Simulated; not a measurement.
Input

```
crystal:
  lattice:
    - [2.8201, 0.0, 0.0]
    - [0.0, 2.8201, 0.0]
    - [0.0, 0.0, 3.5977]
  atoms:
    - { symbol: Zr, position: [0.5, 0.5, 0.5] }
    - { symbol: Ti, position: [0.0, 0.0, 0.0] }
basis:
  ecutwfc: 520.0
kpoints:
  mp_grid: { grid: [14, 14, 12] }
hamiltonian:
  xc: lda
  pseudopotentials: { kind: paw }
scf:
  occupations: { method: gaussian, width: 0.15 }
output:
  forces: true
  stress: true
  eigenvalues: true
  write_density: true
  write_potential: true
  elf: true
  volumetric_format: npy
```

Run with:

```sh
dft run input.yaml --threads 1 --pin off --max-ram 2048MiB --backend cpu --events-out ev --progress --plain --runs-dir out
```

Below, planes, directions and counts refer to the conventional cell (a = 2.82 Å, b = 2.82 Å, c = 3.60 Å, α = 90.00°, β = 90.00°, γ = 90.00°).

Space group P4/mmm; a structure from a database of computed crystals, not necessarily the ambient phase; computed pressure about 45 GPa in this cell; computed without spin polarisation.

Level of theory: DFT LDA, scalar-relativistic, plane waves, PAW.

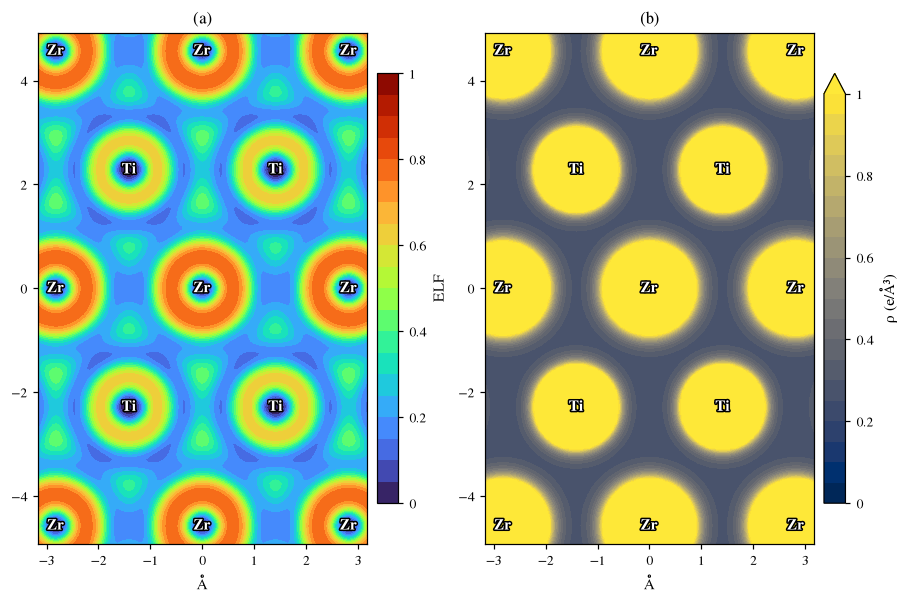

ZrTi. (a) electron localisation function; (b) valence charge density (pseudo) on the (101) plane of the conventional cell.

The density is the valence pseudo-density of a PAW calculation; it isn't the true density close to the nuclei.

> Describe what can be read from this map.

- Atoms in the plane: Zr and Ti.
- Zr–Ti (2.69 Å): ρ at the midpoint is about 0.29 e/Å³; the ELF is about 0.15 at the midpoint (no localised pair shows between them).
- Zr–Zr (2.82 Å): ρ is about 0.29 e/Å³ halfway; the ELF is about 0.15 at the midpoint; no localised pair shows between them.
- Ti–Ti (2.82 Å): ρ is about 0.25 e/Å³ halfway; the ELF is about 0.30 at the midpoint; no shared electron pair shows on this line.
- Between the atoms the lowest density in this plane is 0.25 e/Å³.
- The features right at Zr and Ti lie inside the PAW spheres, where the map follows smoothed inner orbitals and isn't to be read closely.

A run of the LDA single point behind this (2 atoms in its input) needed 19 s on one thread of Arm Neoverse N1, with a peak memory of 0.4 GiB. The host was shared with other jobs. The program was a development build.
